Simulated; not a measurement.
# Magnetic order in a calculation of CrCl₃

CrCl₃, triclinic, space group P1̄ (No. 2). Collinear spins, PBEsol+U. Red arrows stand for moments up, blue ones for moments down; the arrows' direction in space is only a way to draw them. Other atoms are drawn small. Thin lines mark a cell that repeats in the calculation.

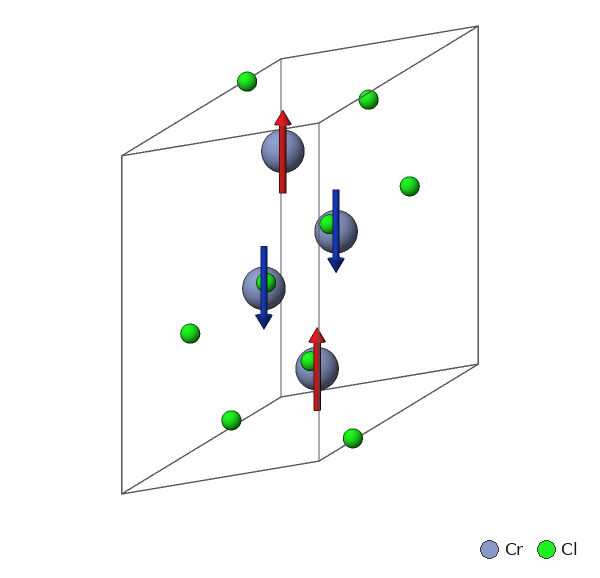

The Cr atoms carry 2.81 μB each, as the program attributes them to the atoms. Counted once each, as many moments point up as down, so the order is antiferromagnetic. Seen from any one Cr atom, of the 3 Cr at 3.46 Å, 2 are parallel and 1 antiparallel; of the 6 Cr at 6.00 Å, 2 are parallel and 4 antiparallel; both Cr at 6.29 Å are antiparallel. Whether this order is the lowest in energy takes runs of other orders to tell.

The run (SCF, PBEsol+U, spin-polarised, CrCl3, 16 atoms, k-mesh 5×3×4, cutoff 420 eV) took 38 s on 8 threads of Arm Neoverse V1, shared host.
